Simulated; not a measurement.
# Second-order quadrupolar lines: ⁴⁷Ti in CaTiF₆

CaTiF₆, trigonal, space group R3̄ (No. 148). The field gradients at the nuclei come from a PBEsol calculation by the program. ⁴⁷Ti has spin 5/2. Drawn is its central transition under fast spinning, to second order in the quadrupolar coupling, with 0.65 ppm of broadening; dotted lines mark the isotropic shift.

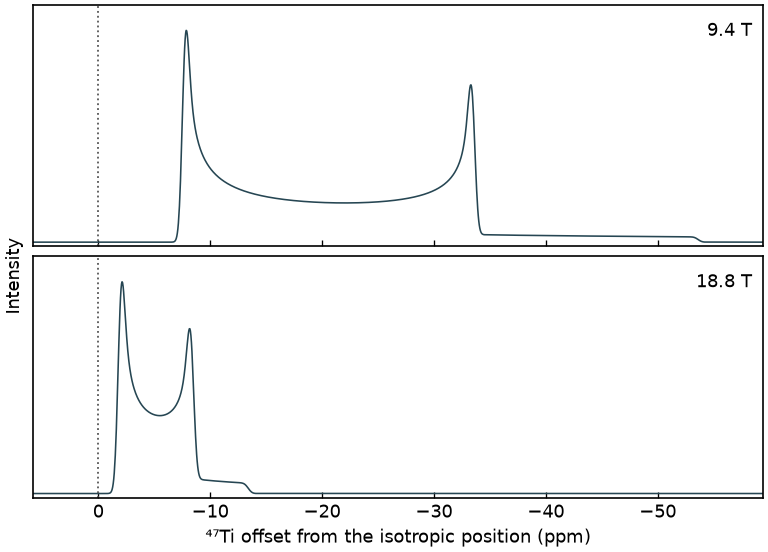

| site | neighbours | atoms in the computed cell | C_Q (MHz) | η |
| --- | --- | --- | --- | --- |
| Ti | six F at 1.87 Å | 1 | 1.35 | 0.00 |

One site gives one such line: its steps and horns come from crystallites in all orientations, not from several sites. The second-order effect pulls the line to the right of its isotropic position, the centre of gravity of Ti by 21.4 ppm at 9.4 T and by 5.4 ppm at 18.8 T. In ppm it falls with the square of the field, so the line also narrows by the same factor, 4.0. The structure is taken as given: this run doesn't tell whether it is the form that the compound takes at room conditions.

Measured cost: 2.1 s on 4 threads of Arm Neoverse V1, shared host (SCF and fields at the nuclei, PBEsol, CaTiF6, 8 atoms, k-mesh 4×4×4, cutoff 420 eV).
